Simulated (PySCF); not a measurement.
# Ethyl formate (C3H6O2): electronic excitations at several levels of theory

How much do the electronic excitations of Ethyl formate (C3H6O2) (`CCOC=O`) depend on the level of theory, and what does each level cost?

The runs use PySCF 2.14.0, with density-fitted response routines of our own; the level of theory stands in each step. All values are computed, except where a source is named. Atoms are numbered from 0 throughout.

**The experiment to reproduce.**

From NIST CCCBDB Release 22 (SRD 101), experimental dipoles, for the gas: dipole moment 1.98 D.

NIST CCCBDB Release 22 (SRD 101), experimental polarizabilities reports, for the gas: polarisability 6.88 Å³.

The runs below are set against these values where they give the same quantity.

### Step 1. Starting geometry

11 atoms, charge 0, multiplicity 1; geometry from: MMFF94s.

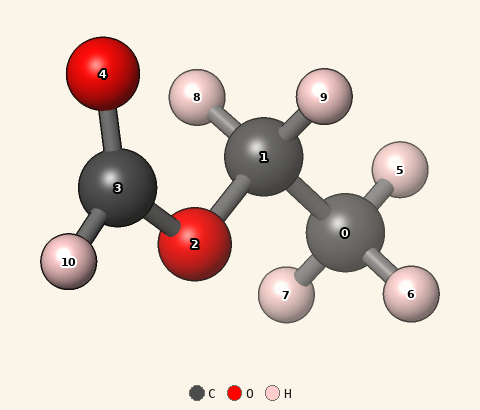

The starting geometry (carbon dark grey, oxygen red, hydrogen pink), atoms numbered.

### Step 2. Relaxing the molecule at PBE0-D3(BJ)/def2-SVP

The job: settings as JSON, then the geometry in Å.

```
{"job": {"xc": "PBE0", "basis": "def2-SVP", "d3": "d3bj", "grid": 1, "kind": "geom"}, "charge": 0, "multiplicity": 1}
C     -1.579712     0.238114     0.437641
C     -0.205314    -0.387185     0.298643
O      0.706893     0.627655    -0.137574
C      1.980306     0.191483    -0.300809
O      2.392116    -0.941958    -0.114875
H     -2.313163    -0.501774     0.770075
H     -1.557186     1.062362     1.158202
H     -1.910089     0.659218    -0.517673
H     -0.239897    -1.195795    -0.440147
H      0.119504    -0.785227     1.266587
H      2.606544     1.033107    -0.635140
```

On the command line:

```console
$ OMP_NUM_THREADS=1 python probes_run.py task.json out
```

One launch serves the whole session: the jobs run in the order shown.

The program printed:

```text
step   0  E = -267.88448453  max force = 0.037772
step   1  E = -267.88638445  max force = 0.009361
step   2  E = -267.88551600  max force = 0.023027
step   3  E = -267.88680088  max force = 0.005759
step   4  E = -267.88535917  max force = 0.016339
step   5  E = -267.88681687  max force = 0.005197
step   6  E = -267.88699328  max force = 0.001013
step   7  E = -267.88700145  max force = 0.000860
step   8  E = -267.88700564  max force = 0.000336
optimisation converged
```

Wall time 26 s (1 thread of Arm Neoverse V1, shared host); peak memory 0.39 GiB.

The steps of the relaxation: (the energy doesn't fall at every step)

```tsv
step	energy from step 0 (eV)	largest force component (eV/Å)
0	0.0000	1.9423
1	-0.0517	0.4814
2	-0.0281	1.1841
3	-0.0630	0.2961
4	-0.0238	0.8402
5	-0.0635	0.2672
6	-0.0683	0.0521
7	-0.0685	0.0442
8	-0.0686	0.0173
```

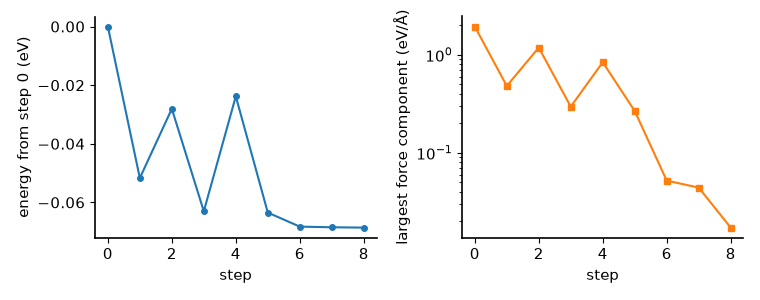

Energy and force, step by step.

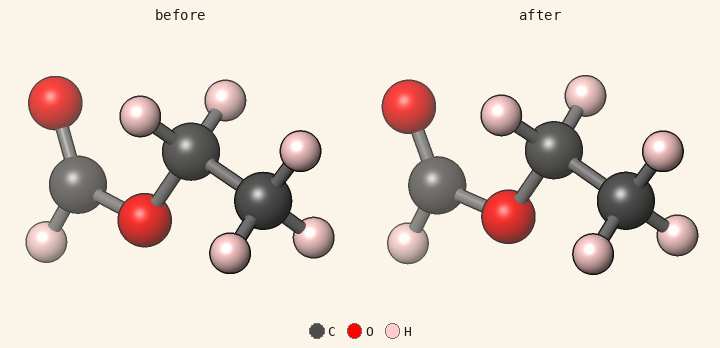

Before and after, at one scale.

Close pairs (by a distance rule), those that changed most:

```tsv
bond	before (Å)	after (Å)	change (Å)
O2–C3	1.356	1.328	-0.028
C3–O4	1.220	1.198	-0.023
C0–C1	1.516	1.506	-0.011
C3–H10	1.101	1.111	+0.009
C1–H8	1.096	1.102	+0.006
C0–H5	1.094	1.100	+0.006
C1–H9	1.096	1.102	+0.006
C0–H6	1.095	1.100	+0.005
```

The final coordinates are the input of the step that follows.

```tsv
at the end point	value
point group (found at 0.08 Å tolerance)	C1
rotational constants (GHz, main isotopes)	18.062, 2.917, 2.596
dipole moment (D)	2.03
```

### Step 3. Excited states and response: HF/def2-SVPD

The job: settings as JSON, then the geometry in Å.

```
{"job": {"kind": "uv", "xc": "HF", "basis": "def2-SVPD", "ip": true}, "charge": 0, "multiplicity": 1}
C     -1.577816     0.241600     0.393217
C     -0.221361    -0.402791     0.282186
O      0.702081     0.581778    -0.188976
C      1.976966     0.213265    -0.242767
O      2.405271    -0.862351     0.063740
H     -2.316535    -0.494168     0.743126
H     -1.558017     1.077847     1.107368
H     -1.910643     0.628870    -0.580916
H     -0.224101    -1.251233    -0.421572
H      0.135451    -0.793114     1.248550
H      2.588705     1.060297    -0.619028
```

With the program's defaults for keys left out, this is: TDDFT HF/def2-SVPD, vertical, gas phase, core orbitals frozen in the response.

The program printed:

```text
final grid: 88272 points
cycle   1  E = -266.4949902997  dE =  9.407e-01  |g| = 7.922e-01  |ddm| = 3.839e+00
cycle   2  E = -266.5881211375  dE = -9.313e-02  |g| = 5.373e-01  |ddm| = 1.198e+00
cycle   3  E = -266.6400001782  dE = -5.188e-02  |g| = 7.812e-02  |ddm| = 5.964e-01
cycle   4  E = -266.6417564199  dE = -1.756e-03  |g| = 3.519e-02  |ddm| = 1.326e-01
cycle   5  E = -266.6420803274  dE = -3.239e-04  |g| = 8.621e-03  |ddm| = 4.865e-02
cycle   6  E = -266.6421240175  dE = -4.369e-05  |g| = 4.637e-03  |ddm| = 1.769e-02
cycle   7  E = -266.6421397672  dE = -1.575e-05  |g| = 1.439e-03  |ddm| = 1.244e-02
cycle   8  E = -266.6421412846  dE = -1.517e-06  |g| = 3.319e-04  |ddm| = 4.070e-03
cycle   9  E = -266.6421413457  dE = -6.111e-08  |g| = 8.974e-05  |ddm| = 8.351e-04
cycle  10  E = -266.6421413493  dE = -3.535e-09  |g| = 2.060e-05  |ddm| = 2.277e-04
cycle  11  E = -266.6421413495  dE = -2.549e-10  |g| = 4.542e-06  |ddm| = 6.169e-05
converged SCF energy = -266.6421413495

Static polarisability (au): isotropic 42.187, principal 34.692 41.969 49.900

Singlet excitations
state   eV       nm        f      main configurations
  1   6.5728    188.6   0.00213   H->L+3 0.29, H->L+5 0.25, H-1->L+3 0.14
  2   9.3217    133.0   0.16925   H-1->L+3 0.26, H-1->L+5 0.19, H->L+3 0.12
  3  10.1429    122.2   0.02645   H->L 0.51, H->L+1 0.19, H-1->L+1 0.09
  4  10.2022    121.5   0.01664   H-1->L 0.58, H->L 0.09
  5  10.2534    120.9   0.00111   H-5->L+3 0.21, H-5->L+5 0.18, H-3->L+3 0.16
  6  10.8788    114.0   0.00888   H-1->L+1 0.30, H-2->L 0.27, H->L+1 0.17
  7  11.1480    111.2   0.16315   H->L+2 0.38, H-1->L+2 0.15, H->L+6 0.10
  8  11.3468    109.3   0.19966   H-1->L+2 0.46, H->L+2 0.18, H-2->L 0.09
  9  11.5321    107.5   0.01227   H-3->L 0.30
 10  11.5390    107.4   0.11645   H-4->L 0.11

Triplet excitations (Tamm-Dancoff, eV): 6.0403 6.1718 9.5445 9.6640
Vertical ionisation energy (delta-SCF) = 9.5983 eV
```

Run time: 11 s. Hardware: 1 thread of Arm Neoverse V1, shared host; peak memory 0.58 GiB.

Frontier orbitals and where they lie:

```tsv
orbital	eV	atoms
HOMO−3	-14.22	C1 25 %, C0 22 %, O2 21 %
HOMO−2	-14.04	C0 22 %, O4 22 %, C1 14 %
HOMO−1	-12.72	O4 36 %, O2 27 %, C1 10 %
HOMO	-12.66	O4 50 %, O2 18 %, C3 11 %
LUMO	2.57	C3 21 %, C0 18 %, C1 15 %
LUMO+1	3.03	C3 19 %, C0 18 %, H10 14 %
LUMO+2	3.58	O2 20 %, O4 17 %, H8 13 %
```

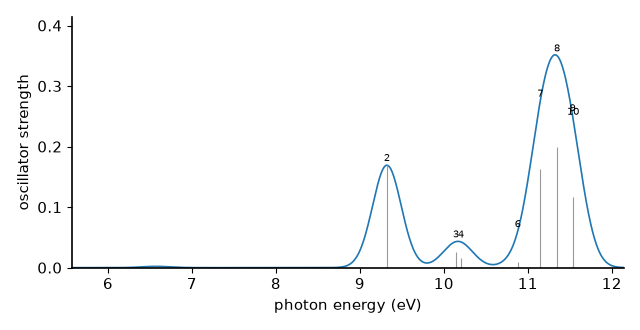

Absorption spectrum from the 10 singlet states computed; above the last one it falls off for lack of states. Lines are broadened to a width of 0.40 eV (Gaussian).

Ground-state properties from the same run:

```tsv
property	computed	measured
dipole moment (D)	2.27	1.98
polarisability (Å³)	6.25	6.88
HOMO–LUMO gap (eV)	15.23	–
−ε(HOMO) (eV)	12.66	–
```

Measured: gas; NIST CCCBDB Release 22 (SRD 101), experimental dipoles; gas; NIST CCCBDB Release 22 (SRD 101), experimental polarizabilities.

### Step 4. Excited states and response: LDA/def2-SVPD

The job, as its differences from that of step 3:

```diff
@@ -1,2 +1,2 @@
-{"job": {"kind": "uv", "xc": "HF", "basis": "def2-SVPD", "ip": true}, "charge": 0, "multiplicity": 1}
+{"job": {"kind": "uv", "xc": "LDA", "basis": "def2-SVPD", "ip": true}, "charge": 0, "multiplicity": 1}
 C     -1.577816     0.241600     0.393217
```

With the program's defaults for keys left out, this is: TDDFT LDA/def2-SVPD, vertical, gas phase, core orbitals frozen in the response.

The program printed:

```text
coarse grid: 9152 points
cycle   1  E = -265.8099622318  dE =  5.681e-01  |g| = 8.974e-01  |ddm| = 4.380e+00
cycle   2  E = -264.9513584229  dE =  8.586e-01  |g| = 2.205e+00  |ddm| = 3.129e+00
cycle   3  E = -265.9206318957  dE = -9.693e-01  |g| = 5.089e-01  |ddm| = 2.613e+00
cycle   4  E = -265.9700826548  dE = -4.945e-02  |g| = 1.588e-01  |ddm| = 4.679e-01
cycle   5  E = -265.9740021536  dE = -3.919e-03  |g| = 5.951e-02  |ddm| = 1.622e-01
cycle   6  E = -265.9747795730  dE = -7.774e-04  |g| = 1.193e-02  |ddm| = 6.278e-02
cycle   7  E = -265.9748106161  dE = -3.104e-05  |g| = 2.916e-03  |ddm| = 1.458e-02
cycle   8  E = -265.9748125733  dE = -1.957e-06  |g| = 8.520e-04  |ddm| = 3.674e-03
final grid: 88272 points
cycle   9  E = -266.0414917782  dE = -3.827e-05  |g| = 2.890e-03  |ddm| = 7.356e-02
cycle  10  E = -266.0414890879  dE =  2.690e-06  |g| = 4.427e-03  |ddm| = 7.113e-03
cycle  11  E = -266.0414937427  dE = -4.655e-06  |g| = 9.781e-04  |ddm| = 4.430e-03
cycle  12  E = -266.0414938822  dE = -1.395e-07  |g| = 4.697e-04  |ddm| = 9.962e-04
cycle  13  E = -266.0414939247  dE = -4.249e-08  |g| = 1.114e-04  |ddm| = 4.347e-04
cycle  14  E = -266.0414939275  dE = -2.745e-09  |g| = 2.019e-05  |ddm| = 1.230e-04
cycle  15  E = -266.0414939275  dE = -6.486e-11  |g| = 9.528e-06  |ddm| = 2.605e-05
converged SCF energy = -266.0414939275

Static polarisability (au): isotropic 48.584, principal 38.338 47.497 59.918

Singlet excitations
state   eV       nm        f      main configurations
  1   5.6467    219.6   0.00204   H->L 1.00
  2   6.8358    181.4   0.00344   H->L+1 0.80, H-1->L 0.17
  3   6.9675    177.9   0.06077   H-1->L 0.58, H->L+1 0.20, H-3->L 0.17
  4   7.4677    166.0   0.00112   H-2->L 0.95
  5   7.6197    162.7   0.03659   H->L+2 0.96
  6   7.6612    161.8   0.00287   H-1->L+1 1.00
  7   7.8428    158.1   0.03734   H->L+3 0.97
  8   8.1415    152.3   0.01775   H-3->L 0.37, H->L+4 0.30, H->L+5 0.17
  9   8.1783    151.6   0.00527   H->L+4 0.56, H->L+5 0.39
 10   8.4004    147.6   0.00038   H-1->L+2 0.99

Triplet excitations (Tamm-Dancoff, eV): 5.1457 5.8072 6.8214 7.1677
Vertical ionisation energy (delta-SCF) = 10.7875 eV
Vertical electron affinity (delta-SCF) = -1.8499 eV
```

It took 52 s on 1 thread of Arm Neoverse V1, shared host; peak memory 0.47 GiB.

This run: HOMO -6.85 eV, LUMO -1.47 eV; lowest singlet 5.65 eV.

### Step 5. Ultraviolet spectrum: PBE/def2-SVPD

The job, as its differences from that of step 4:

```diff
@@ -1,2 +1,2 @@
-{"job": {"kind": "uv", "xc": "LDA", "basis": "def2-SVPD", "ip": true}, "charge": 0, "multiplicity": 1}
+{"job": {"kind": "uv", "xc": "PBE", "basis": "def2-SVPD", "ip": true}, "charge": 0, "multiplicity": 1}
 C     -1.577816     0.241600     0.393217
```

With the program's defaults for keys left out, this is: TDDFT PBE/def2-SVPD, vertical, gas phase, core orbitals frozen in the response.

The program printed:

```text
coarse grid: 9152 points
cycle   1  E = -267.6598953637  dE =  5.748e-01  |g| = 8.977e-01  |ddm| = 4.366e+00
cycle   2  E = -266.7970954974  dE =  8.628e-01  |g| = 2.203e+00  |ddm| = 3.524e+00
cycle   3  E = -267.7711429293  dE = -9.740e-01  |g| = 4.979e-01  |ddm| = 3.043e+00
cycle   4  E = -267.8183561629  dE = -4.721e-02  |g| = 1.616e-01  |ddm| = 4.668e-01
cycle   5  E = -267.8225717546  dE = -4.216e-03  |g| = 5.660e-02  |ddm| = 1.583e-01
cycle   6  E = -267.8232820672  dE = -7.103e-04  |g| = 1.175e-02  |ddm| = 6.279e-02
cycle   7  E = -267.8233130141  dE = -3.095e-05  |g| = 2.621e-03  |ddm| = 1.449e-02
cycle   8  E = -267.8233145636  dE = -1.549e-06  |g| = 8.607e-04  |ddm| = 3.489e-03
final grid: 88272 points
cycle   9  E = -267.8899563465  dE =  1.348e-06  |g| = 1.828e-02  |ddm| = 9.201e-02
cycle  10  E = -267.8897453385  dE =  2.110e-04  |g| = 3.777e-02  |ddm| = 4.368e-02
cycle  11  E = -267.8900164048  dE = -2.711e-04  |g| = 5.525e-03  |ddm| = 2.995e-02
cycle  12  E = -267.8900223971  dE = -5.992e-06  |g| = 1.139e-03  |ddm| = 4.487e-03
cycle  13  E = -267.8900226518  dE = -2.547e-07  |g| = 2.596e-04  |ddm| = 1.075e-03
cycle  14  E = -267.8900226674  dE = -1.562e-08  |g| = 6.266e-05  |ddm| = 3.258e-04
cycle  15  E = -267.8900226683  dE = -9.164e-10  |g| = 1.419e-05  |ddm| = 8.126e-05
converged SCF energy = -267.8900226683

Static polarisability (au): isotropic 48.084, principal 37.846 47.142 59.264

Singlet excitations
state   eV       nm        f      main configurations
  1   5.6934    217.8   0.00194   H->L 1.00
  2   6.7189    184.5   0.00093   H->L+1 0.98
  3   7.1321    173.8   0.06989   H-1->L 0.71, H-3->L 0.18
  4   7.4413    166.6   0.03481   H->L+2 0.94
  5   7.5639    163.9   0.00281   H-1->L+1 0.98
  6   7.6077    163.0   0.00134   H-2->L 0.95
  7   7.6766    161.5   0.03596   H->L+3 0.98
  8   8.0325    154.4   0.00327   H->L+4 1.00
  9   8.1942    151.3   0.01127   H->L+5 0.57, H-3->L 0.33
 10   8.2391    150.5   0.00029   H-1->L+2 1.00

Triplet excitations (Tamm-Dancoff, eV): 5.1205 5.7835 6.6762 7.2524
Vertical ionisation energy (delta-SCF) = 10.5710 eV
```

Wall time 47 s (1 thread of Arm Neoverse V1, shared host); peak memory 0.48 GiB.

Key values: HOMO -6.67 eV, LUMO -1.20 eV; lowest singlet 5.69 eV.

### Step 6. Ultraviolet spectrum: B3LYP/def2-SVPD

The job, as its differences from that of step 5:

```diff
@@ -1,2 +1,2 @@
-{"job": {"kind": "uv", "xc": "PBE", "basis": "def2-SVPD", "ip": true}, "charge": 0, "multiplicity": 1}
+{"job": {"kind": "uv", "xc": "B3LYP", "basis": "def2-SVPD", "ip": true}, "charge": 0, "multiplicity": 1}
 C     -1.577816     0.241600     0.393217
```

Method: TDDFT B3LYP/def2-SVPD, vertical, gas phase, core orbitals frozen in the response.

The program printed:

```text
coarse grid: 9152 points
cycle   1  E = -267.9959379475  dE =  6.391e-01  |g| = 8.770e-01  |ddm| = 4.407e+00
cycle   2  E = -267.5601110041  dE =  4.358e-01  |g| = 1.730e+00  |ddm| = 2.251e+00
cycle   3  E = -268.1301071430  dE = -5.700e-01  |g| = 2.902e-01  |ddm| = 1.644e+00
cycle   4  E = -268.1451028250  dE = -1.500e-02  |g| = 9.880e-02  |ddm| = 2.748e-01
cycle   5  E = -268.1467727069  dE = -1.670e-03  |g| = 2.232e-02  |ddm| = 8.337e-02
cycle   6  E = -268.1468820264  dE = -1.093e-04  |g| = 5.314e-03  |ddm| = 2.920e-02
cycle   7  E = -268.1468883385  dE = -6.312e-06  |g| = 9.570e-04  |ddm| = 6.529e-03
final grid: 88272 points
cycle   8  E = -268.2055382245  dE = -2.680e-05  |g| = 5.577e-03  |ddm| = 6.523e-02
cycle   9  E = -268.2055298489  dE =  8.376e-06  |g| = 8.529e-03  |ddm| = 1.381e-02
cycle  10  E = -268.2055447209  dE = -1.487e-05  |g| = 1.563e-03  |ddm| = 7.738e-03
cycle  11  E = -268.2055451916  dE = -4.707e-07  |g| = 2.260e-04  |ddm| = 1.289e-03
cycle  12  E = -268.2055451976  dE = -5.982e-09  |g| = 1.313e-04  |ddm| = 2.627e-04
cycle  13  E = -268.2055452010  dE = -3.408e-09  |g| = 2.070e-05  |ddm| = 1.179e-04
cycle  14  E = -268.2055452010  dE = -8.816e-11  |g| = 5.687e-06  |ddm| = 2.898e-05
converged SCF energy = -268.2055452010

Static polarisability (au): isotropic 46.386, principal 36.981 45.626 56.550

Singlet excitations
state   eV       nm        f      main configurations
  1   5.8333    212.5   0.00186   H->L 0.99
  2   7.6433    162.2   0.01229   H->L+1 0.65, H-1->L 0.25
  3   7.8603    157.7   0.11519   H-1->L 0.65, H->L+1 0.28
  4   8.2130    151.0   0.00900   H-1->L+1 0.89
  5   8.2268    150.7   0.04329   H->L+2 0.82
  6   8.2817    149.7   0.00106   H-2->L 0.89
  7   8.6158    143.9   0.03435   H->L+3 0.93
  8   8.8703    139.8   0.00022   H-1->L+2 0.94
  9   8.9810    138.1   0.00365   H->L+4 0.97
 10   9.0882    136.4   0.02086   H-3->L 0.61, H->L+5 0.26

Triplet excitations (Tamm-Dancoff, eV): 5.2801 5.9553 7.6136 7.8564
Vertical ionisation energy (delta-SCF) = 10.8593 eV
```

Run time: 45 s. Hardware: 1 thread of Arm Neoverse V1, shared host; peak memory 0.65 GiB.

This run: HOMO -8.11 eV, LUMO -0.35 eV; lowest singlet 5.83 eV.

### Step 7. TDDFT and polarisability: PBE0/def2-SVPD

The job, as its differences from that of step 6:

```diff
@@ -1,2 +1,2 @@
-{"job": {"kind": "uv", "xc": "B3LYP", "basis": "def2-SVPD", "ip": true}, "charge": 0, "multiplicity": 1}
+{"job": {"kind": "uv", "xc": "PBE0", "basis": "def2-SVPD", "ip": true}, "charge": 0, "multiplicity": 1}
 C     -1.577816     0.241600     0.393217
```

Method: TDDFT PBE0/def2-SVPD, vertical, gas phase, core orbitals frozen in the response.

The program printed:

```text
coarse grid: 9152 points
cycle   1  E = -267.7208120458  dE =  6.448e-01  |g| = 8.091e-01  |ddm| = 4.086e+00
cycle   2  E = -267.4098405558  dE =  3.110e-01  |g| = 1.510e+00  |ddm| = 1.955e+00
cycle   3  E = -267.8398892096  dE = -4.300e-01  |g| = 2.347e-01  |ddm| = 1.376e+00
cycle   4  E = -267.8497024980  dE = -9.813e-03  |g| = 7.720e-02  |ddm| = 2.252e-01
cycle   5  E = -267.8507387586  dE = -1.036e-03  |g| = 1.619e-02  |ddm| = 6.331e-02
cycle   6  E = -267.8507953846  dE = -5.663e-05  |g| = 3.967e-03  |ddm| = 2.078e-02
cycle   7  E = -267.8507988858  dE = -3.501e-06  |g| = 7.242e-04  |ddm| = 4.666e-03
final grid: 88272 points
cycle   8  E = -267.9003789699  dE = -1.383e-05  |g| = 1.146e-02  |ddm| = 6.547e-02
cycle   9  E = -267.9003473124  dE =  3.166e-05  |g| = 1.739e-02  |ddm| = 2.390e-02
cycle  10  E = -267.9004039006  dE = -5.659e-05  |g| = 1.994e-03  |ddm| = 1.406e-02
cycle  11  E = -267.9004046705  dE = -7.698e-07  |g| = 3.418e-04  |ddm| = 1.671e-03
cycle  12  E = -267.9004046908  dE = -2.028e-08  |g| = 1.216e-04  |ddm| = 3.711e-04
cycle  13  E = -267.9004046940  dE = -3.193e-09  |g| = 2.000e-05  |ddm| = 1.360e-04
cycle  14  E = -267.9004046940  dE = -8.799e-11  |g| = 5.832e-06  |ddm| = 3.238e-05
converged SCF energy = -267.9004046940

Static polarisability (au): isotropic 45.840, principal 36.553 45.023 55.943

Singlet excitations
state   eV       nm        f      main configurations
  1   5.8949    210.3   0.00185   H->L 0.99
  2   7.8848    157.2   0.05635   H-1->L 0.61, H->L+1 0.29
  3   8.1047    153.0   0.08182   H->L+1 0.59, H-1->L 0.32
  4   8.4673    146.4   0.00084   H-2->L 0.80
  5   8.4841    146.1   0.00603   H-1->L+1 0.89
  6   8.5552    144.9   0.05228   H->L+2 0.82
  7   8.9589    138.4   0.03371   H->L+3 0.88
  8   9.1724    135.2   0.00024   H-1->L+2 0.91
  9   9.3078    133.2   0.00681   H->L+4 0.87
 10   9.3497    132.6   0.02410   H-3->L 0.61, H->L+5 0.17, H->L+4 0.10

Triplet excitations (Tamm-Dancoff, eV): 5.2970 5.9891 7.8994 7.9816
Vertical ionisation energy (delta-SCF) = 10.8110 eV
```

Run time: 47 s. Hardware: 1 thread of Arm Neoverse V1, shared host; peak memory 0.65 GiB.

Key values: HOMO -8.36 eV, LUMO -0.03 eV; lowest singlet 5.89 eV.

### Step 8. TDDFT and polarisability: BHandHLYP/def2-SVPD

The job, as its differences from that of step 7:

```diff
@@ -1,2 +1,2 @@
-{"job": {"kind": "uv", "xc": "PBE0", "basis": "def2-SVPD", "ip": true}, "charge": 0, "multiplicity": 1}
+{"job": {"kind": "uv", "xc": "BHandHLYP", "basis": "def2-SVPD", "ip": true}, "charge": 0, "multiplicity": 1}
 C     -1.577816     0.241600     0.393217
```

With the program's defaults for keys left out, this is: TDDFT BHandHLYP/def2-SVPD, vertical, gas phase, core orbitals frozen in the response.

The program printed:

```text
coarse grid: 9152 points
cycle   1  E = -267.8767865441  dE =  7.400e-01  |g| = 8.049e-01  |ddm| = 4.092e+00
cycle   2  E = -267.7813767924  dE =  9.541e-02  |g| = 1.108e+00  |ddm| = 1.603e+00
cycle   3  E = -268.0046251015  dE = -2.232e-01  |g| = 1.288e-01  |ddm| = 9.848e-01
cycle   4  E = -268.0071888000  dE = -2.564e-03  |g| = 6.329e-02  |ddm| = 1.421e-01
cycle   5  E = -268.0079209183  dE = -7.321e-04  |g| = 8.047e-03  |ddm| = 5.101e-02
cycle   6  E = -268.0079370347  dE = -1.612e-05  |g| = 2.897e-03  |ddm| = 1.327e-02
cycle   7  E = -268.0079396018  dE = -2.567e-06  |g| = 7.733e-04  |ddm| = 4.538e-03
final grid: 88272 points
cycle   8  E = -268.0465519332  dE = -1.383e-05  |g| = 2.310e-03  |ddm| = 4.092e-02
cycle   9  E = -268.0465521788  dE = -2.456e-07  |g| = 2.250e-03  |ddm| = 6.367e-03
cycle  10  E = -268.0465532370  dE = -1.058e-06  |g| = 3.633e-04  |ddm| = 2.286e-03
cycle  11  E = -268.0465532598  dE = -2.281e-08  |g| = 1.917e-04  |ddm| = 4.342e-04
cycle  12  E = -268.0465532669  dE = -7.116e-09  |g| = 4.574e-05  |ddm| = 2.115e-04
cycle  13  E = -268.0465532674  dE = -4.845e-10  |g| = 1.694e-05  |ddm| = 4.995e-05
converged SCF energy = -268.0465532674

Static polarisability (au): isotropic 44.312, principal 35.775 43.734 53.426

Singlet excitations
state   eV       nm        f      main configurations
  1   6.0865    203.7   0.00189   H->L+1 0.60, H->L 0.34
  2   8.4785    146.2   0.12138   H-1->L+1 0.49, H-1->L 0.32
  3   8.8769    139.7   0.05732   H->L 0.36, H->L+2 0.28, H->L+1 0.19
  4   9.0830    136.5   0.00963   H-1->L 0.52, H-1->L+1 0.36
  5   9.1426    135.6   0.00013   H-2->L+1 0.28, H-3->L+1 0.16, H-2->L 0.16
  6   9.5015    130.5   0.08601   H->L+2 0.48, H->L+3 0.28, H->L 0.10
  7   9.7784    126.8   0.00060   H-1->L+2 0.75, H-1->L+3 0.10
  8   9.9378    124.8   0.00933   H->L+3 0.49, H->L+6 0.13, H->L 0.12
  9  10.1540    122.1   0.09263   H-1->L+3 0.74
 10  10.2024    121.5   0.00644   H->L+4 0.84, H->L+10 0.08

Triplet excitations (Tamm-Dancoff, eV): 5.5311 6.1144 8.5995 8.6710
Vertical ionisation energy (delta-SCF) = 10.7808 eV
```

It took 47 s on 1 thread of Arm Neoverse V1, shared host; peak memory 0.65 GiB.

In short: HOMO -10.03 eV, LUMO 1.13 eV; lowest singlet 6.09 eV.

[end of part 1 of 2]
